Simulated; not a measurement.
## CH$_{4}$AlBrO: molecular dynamics (part 1 of 2)

CH$_{4}$AlBrO, computed with RKS r2SCAN/def2-SVP.

The geometry comes from this level: PBE0-D4/def2-TZVP. Figures and captions count atoms from 1; the log counts them from 0 in places.

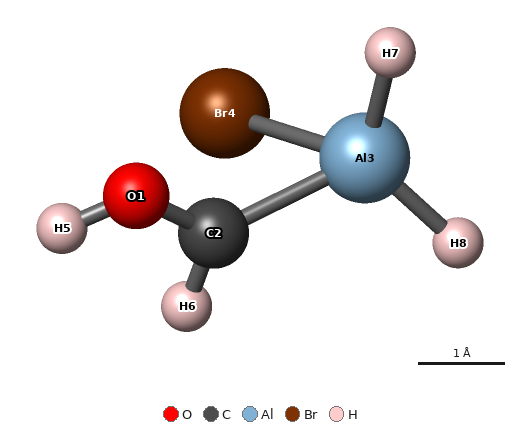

Fig. 1: The starting structure (ball-and-stick view, seen at a tilt; atoms are numbered from 1 in the order of the input). Sticks mark near contacts.

**The input**
```yaml
crystal:
  periodic: [false, false, false]
  atoms:
    - {symbol: O, position_ang: [0.204220, 1.617945, -0.579887]}
    - {symbol: C, position_ang: [-0.217352, 0.646801, 0.185464]}
    - {symbol: Al, position_ang: [0.664032, -1.155096, 0.313317]}
    - {symbol: Br, position_ang: [-1.296689, -1.132081, -1.134685]}
    - {symbol: H, position_ang: [-0.460819, 2.307430, -0.715188]}
    - {symbol: H, position_ang: [-1.158051, 0.860113, 0.703900]}
    - {symbol: H, position_ang: [2.008993, -1.304788, -0.505618]}
    - {symbol: H, position_ang: [0.347865, -1.897422, 1.676996]}
basis:
  gaussian: {orbitals: def2-SVP}
hamiltonian: {xc: {name: r2SCAN}}
md: {timestep: 1 fs, n_steps: 20, ensemble: nvt_nose_hoover, temperature: 1000, initial_velocities: maxwell_boltzmann, seed: 302}
```

Machine: 4 threads of Arm Neoverse V1, 23 GiB of memory available, shared host.

Run as:
```bash
dft run in.yaml --threads 4 --pin off --events-out ev --progress --plain --max-ram 10444MiB
```

**Output**
```
Functional definition: r2SCAN
  name "r2SCAN"
  cite "Furness, Kaplan, Ning, Perdew & Sun, J. Phys. Chem. Lett. 11, 8208 (2020) doi:10.1021/acs.jpclett.0c02405"
  cite "Furness, Kaplan, Ning, Perdew & Sun, J. Phys. Chem. Lett. 11, 9248 (2020) doi:10.1021/acs.jpclett.0c03077"
  parent r2scan
  parameter k0 = 0.174
  parameter k1 = 0.065
  parameter a1 = 4.9479
  exchange = r2scan_x(k0 = k0, k1 = k1, a1 = a1)
  correlation = r2scan_c
1071 factors; their error is unknown
mean field evaluation 1: about -79773.0076 eV, gradient 4.0e1 eV
mean field evaluation 2: about -79766.5594 eV, gradient 6.7e1 eV
mean field evaluation 4: about -79776.6808 eV, gradient 5.6e0 eV
mean field evaluation 8: about -79776.6725 eV, gradient 1.5e-1 eV
mean field evaluation 16: about -79776.6725 eV, gradient 1.6e-5 eV
mean field -79776.67253709 eV, -2931.7386411672 hartree, gradient 1.6e-5 eV, S^2 0.000000; 0 other end points of the search recorded, 0 dependent functions left out
the calculation of the forces begins
reference -79776.67254811 eV, -2931.7386415721 hartree; 33, 33 occupied and 65, 65 virtual orbitals, 1071 factors
md step     0: t =     0.00 fs  T =  1000.0 K  F+E_penalty+E_count = -79776.67253709 eV  E_kin = 0.775560 eV  conserved = -79775.89697709 eV  (27 SCF iters)
these checks for a lower state are left out or cut short: starts, cluster_reference, orbital_swaps, neighbouring_geometries, increment
1071 factors; their error is unknown
mean field -79776.60156248 eV, -2931.7360328983 hartree, gradient 6.2e-6 eV, S^2 0.000000; 0 other end points of the search recorded, 0 dependent functions left out
[... from here on the field's lines of each further geometry are left out, up to the last ...]
md step     1: t =     1.00 fs  T =   918.3 K  F+E_penalty+E_count = -79776.60156248 eV  E_kin = 0.712166 eV  conserved = -79775.88939765 eV  (31 SCF iters)
md step     2: t =     2.00 fs  T =   778.1 K  F+E_penalty+E_count = -79776.48514116 eV  E_kin = 0.603429 eV  conserved = -79775.88172627 eV  (31 SCF iters)
md step     3: t =     3.00 fs  T =   715.7 K  F+E_penalty+E_count = -79776.43695367 eV  E_kin = 0.555056 eV  conserved = -79775.88194801 eV  (30 SCF iters)
md step     4: t =     4.00 fs  T =   733.6 K  F+E_penalty+E_count = -79776.45669968 eV  E_kin = 0.568929 eV  conserved = -79775.88788623 eV  (30 SCF iters)
md step     5: t =     5.00 fs  T =   723.0 K  F+E_penalty+E_count = -79776.45431632 eV  E_kin = 0.560730 eV  conserved = -79775.89379912 eV  (30 SCF iters)
md step     6: t =     6.00 fs  T =   597.8 K  F+E_penalty+E_count = -79776.35203082 eV  E_kin = 0.463598 eV  conserved = -79775.88876238 eV  (30 SCF iters)
md step     7: t =     7.00 fs  T =   467.8 K  F+E_penalty+E_count = -79776.23912519 eV  E_kin = 0.362842 eV  conserved = -79775.87673946 eV  (30 SCF iters)
md step     8: t =     8.00 fs  T =   494.5 K  F+E_penalty+E_count = -79776.26896026 eV  E_kin = 0.383520 eV  conserved = -79775.88605071 eV  (29 SCF iters)
md step     9: t =     9.00 fs  T =   559.9 K  F+E_penalty+E_count = -79776.32657721 eV  E_kin = 0.434224 eV  conserved = -79775.89317412 eV  (30 SCF iters)
md step    10: t =    10.00 fs  T =   526.2 K  F+E_penalty+E_count = -79776.29604781 eV  E_kin = 0.408078 eV  conserved = -79775.88904530 eV  (30 SCF iters)
md step    11: t =    11.00 fs  T =   439.0 K  F+E_penalty+E_count = -79776.22359696 eV  E_kin = 0.340472 eV  conserved = -79775.88446235 eV  (30 SCF iters)
md step    12: t =    12.00 fs  T =   388.2 K  F+E_penalty+E_count = -79776.18157571 eV  E_kin = 0.301043 eV  conserved = -79775.88213029 eV  (31 SCF iters)
md step    13: t =    13.00 fs  T =   414.2 K  F+E_penalty+E_count = -79776.20436953 eV  E_kin = 0.321200 eV  conserved = -79775.88505889 eV  (31 SCF iters)
md step    14: t =    14.00 fs  T =   456.5 K  F+E_penalty+E_count = -79776.24444767 eV  E_kin = 0.354071 eV  conserved = -79775.89262139 eV  (30 SCF iters)
md step    15: t =    15.00 fs  T =   411.7 K  F+E_penalty+E_count = -79776.20610783 eV  E_kin = 0.319260 eV  conserved = -79775.88948463 eV  (30 SCF iters)
md step    16: t =    16.00 fs  T =   347.6 K  F+E_penalty+E_count = -79776.14626749 eV  E_kin = 0.269598 eV  conserved = -79775.87968392 eV  (31 SCF iters)
md step    17: t =    17.00 fs  T =   387.2 K  F+E_penalty+E_count = -79776.18510019 eV  E_kin = 0.300307 eV  conserved = -79775.88821105 eV  (27 SCF iters)
md step    18: t =    18.00 fs  T =   428.5 K  F+E_penalty+E_count = -79776.21955575 eV  E_kin = 0.332336 eV  conserved = -79775.89112597 eV  (30 SCF iters)
md step    19: t =    19.00 fs  T =   404.1 K  F+E_penalty+E_count = -79776.19406540 eV  E_kin = 0.313434 eV  conserved = -79775.88507320 eV  (30 SCF iters)
the calculation of the forces begins
reference -79776.18519260 eV, -2931.7207315875 hartree; 33, 33 occupied and 65, 65 virtual orbitals, 1071 factors
1071 factors; their error is unknown
mean field -79776.18518158 eV, -2931.7207311827 hartree, gradient 2.5e-5 eV, S^2 0.000000; 1 other end points of the search recorded, 0 dependent functions left out
the calculation of the forces begins
reference -79776.18519260 eV, -2931.7207315875 hartree; 33, 33 occupied and 65, 65 virtual orbitals, 1071 factors
md step    20: t =    20.00 fs  T =   397.3 K  F+E_penalty+E_count = -79776.18518158 eV  E_kin = 0.308168 eV  conserved = -79775.88200878 eV  (27 SCF iters)
```

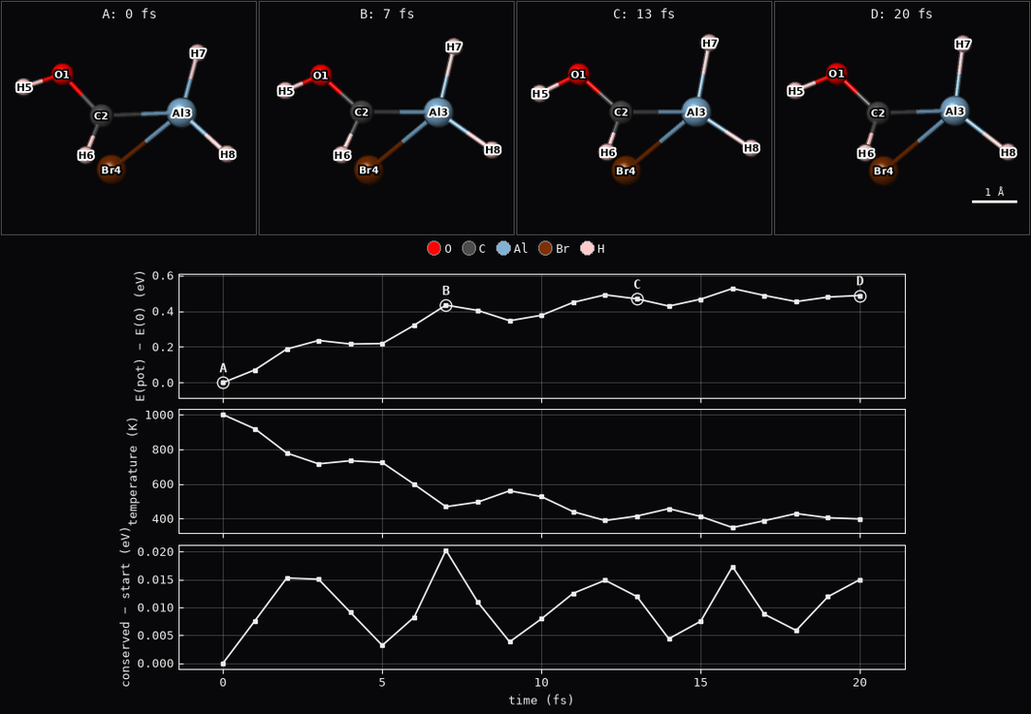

Fig. 2: Frames of the molecular dynamics (ball-and-stick, seen at a tilt) above the curves, on which the letters mark them. The trajectory kept here has 21 frames over 20 fs. The temperature starts at 1000 K, ranges from 348 to 1000 K and averages 418 K over the second half. The potential energy ends 0.487 eV above its first value. The conserved quantity stays within 0.02 eV. After an unweighted best fit of the last frame on the first, the root-mean-square displacement is 0.25 Å, and H7 has moved furthest (0.41 Å).

```
Total energy: -79776.18519260 eV, -2931.7207315875 hartree
Atom 0 at     0.234667     1.575115    -0.611330 Å, force    -2.536559     0.738464     0.985648 eV/Å
Atom 1 at    -0.108285     0.695174     0.334062 Å, force    -1.296458     0.986415    -0.505746 eV/Å
Atom 2 at     0.710564    -1.103338     0.358668 Å, force    -0.084666    -0.490214    -0.235217 eV/Å
Atom 3 at    -1.338659    -1.151181    -1.170558 Å, force     0.713562     0.165660     0.684108 eV/Å
Atom 4 at    -0.545177     2.241330    -0.806643 Å, force     2.062351    -1.516291     0.609755 eV/Å
Atom 5 at    -1.013175     0.931867     1.010886 Å, force     0.810232     0.212197    -1.148169 eV/Å
Atom 6 at     2.134398    -0.815692    -0.206047 Å, force     0.435761    -0.263607    -0.415216 eV/Å
Atom 7 at     0.460454    -2.160155     1.520000 Å, force    -0.104223     0.167375     0.024837 eV/Å
Dipole moment:    -0.295814     0.943315     0.184639 e Å
```

**Trajectory as extended XYZ (Å, eV, eV/Å), 21 frames, from step=0 to step=20**
```
8
Properties=species:S:1:pos:R:3:forces:R:3 step=0 time_fs=0.0 energy=-79776.67254 temperature=1000.0
O     0.2042    1.6179   -0.5799    0.3497   0.0221  -0.1460
C    -0.2174    0.6468    0.1855    0.2123  -0.1373   0.0498
Al    0.6640   -1.1551    0.3133    0.0505  -0.0008   0.0241
Br   -1.2967   -1.1321   -1.1347   -0.1218  -0.1159  -0.1170
H    -0.4608    2.3074   -0.7152   -0.2010   0.1870  -0.0238
H    -1.1581    0.8601    0.7039   -0.3344   0.0860   0.1954
H     2.0090   -1.3048   -0.5056    0.0424  -0.0076  -0.0220
H     0.3479   -1.8974    1.6770    0.0023  -0.0335   0.0395
8
Properties=species:S:1:pos:R:3:forces:R:3 step=1 time_fs=1.0 energy=-79776.60156 temperature=918.3
O     0.2030    1.6081   -0.5773   -0.5874   1.8324  -0.8020
C    -0.2011    0.6510    0.1906    0.5648  -0.5810  -0.0808
Al    0.6638   -1.1499    0.3154    0.0346  -0.1369   0.1211
Br   -1.2991   -1.1328   -1.1367   -0.0582  -0.1657  -0.0832
H    -0.5014    2.3202   -0.7186    1.1225  -1.1062   0.2077
H    -1.1305    0.8614    0.6727   -1.1893   0.1738   0.7735
H     2.0212   -1.2678   -0.4677    0.1532  -0.0322  -0.1422
H     0.3738   -1.9221    1.6725   -0.0402   0.0159   0.0058
8
Properties=species:S:1:pos:R:3:forces:R:3 step=2 time_fs=2.0 energy=-79776.48514 temperature=778.1
O     0.2014    1.5995   -0.5752   -0.8838   2.9264  -1.3290
C    -0.1843    0.6547    0.1957    0.5183  -0.9211   0.0343
Al    0.6635   -1.1448    0.3176    0.0526  -0.2965   0.2055
Br   -1.3016   -1.1336   -1.1387    0.0077  -0.2089  -0.0499
H    -0.5313    2.3223   -0.7200    1.7884  -1.6916   0.3048
H    -1.1142    0.8644    0.6488   -1.6333   0.1705   1.1078
H     2.0348   -1.2312   -0.4311    0.2314  -0.0489  -0.2365
H     0.3994   -1.9465    1.6680   -0.0813   0.0701  -0.0370
8
Properties=species:S:1:pos:R:3:forces:R:3 step=3 time_fs=3.0 energy=-79776.43695 temperature=715.7
O     0.1993    1.5925   -0.5739   -0.6647   3.4062  -1.7197
C    -0.1672    0.6577    0.2008   -0.1917  -1.0836   0.4757
Al    0.6633   -1.1397    0.3199    0.1224  -0.4711   0.2659
Br   -1.3040   -1.1344   -1.1407    0.0763  -0.2417  -0.0168
H    -0.5440    2.3083   -0.7185    1.8864  -1.7040   0.2939
H    -1.1137    0.8690    0.6356   -1.3658   0.0298   1.0807
H     2.0507   -1.1950   -0.3968    0.2583  -0.0596  -0.2975
H     0.4241   -1.9703    1.6632   -0.1212   0.1239  -0.0823
8
Properties=species:S:1:pos:R:3:forces:R:3 step=4 time_fs=4.0 energy=-79776.45670 temperature=733.6
O     0.1968    1.5877   -0.5737    0.0290   3.2481  -1.9197
C    -0.1502    0.6598    0.2063   -1.3379  -1.0797   1.0639
Al    0.6631   -1.1348    0.3222    0.2527  -0.6490   0.2955
Br   -1.3064   -1.1352   -1.1427    0.1475  -0.2607   0.0187
H    -0.5387    2.2780   -0.7142    1.4155  -1.1786   0.1806
H    -1.1262    0.8739    0.6328   -0.5717  -0.1849   0.8088
H     2.0690   -1.1594   -0.3653    0.2251  -0.0676  -0.3242
H     0.4477   -1.9930    1.6575   -0.1602   0.1724  -0.1235
8
Properties=species:S:1:pos:R:3:forces:R:3 step=5 time_fs=5.0 energy=-79776.45432 temperature=723.0
O     0.1943    1.5847   -0.5746    1.3139   2.2812  -1.8330
C    -0.1342    0.6611    0.2126   -2.4421  -0.9539   1.5258
Al    0.6630   -1.1302    0.3246    0.4403  -0.8195   0.2918
Br   -1.3089   -1.1361   -1.1447    0.2206  -0.2637   0.0598
H    -0.5198    2.2364   -0.7082    0.2252  -0.0152  -0.0597
H    -1.1441    0.8770    0.6376    0.3046  -0.3637   0.4912
H     2.0895   -1.1245   -0.3369    0.1356  -0.0766  -0.3217
H     0.4698   -2.0139    1.6507   -0.1980   0.2113  -0.1543
```

The run behind this (8 atoms in its input) took 42 s of wall time on 4 threads of Arm Neoverse V1. The machine was shared, and the program was a development build.
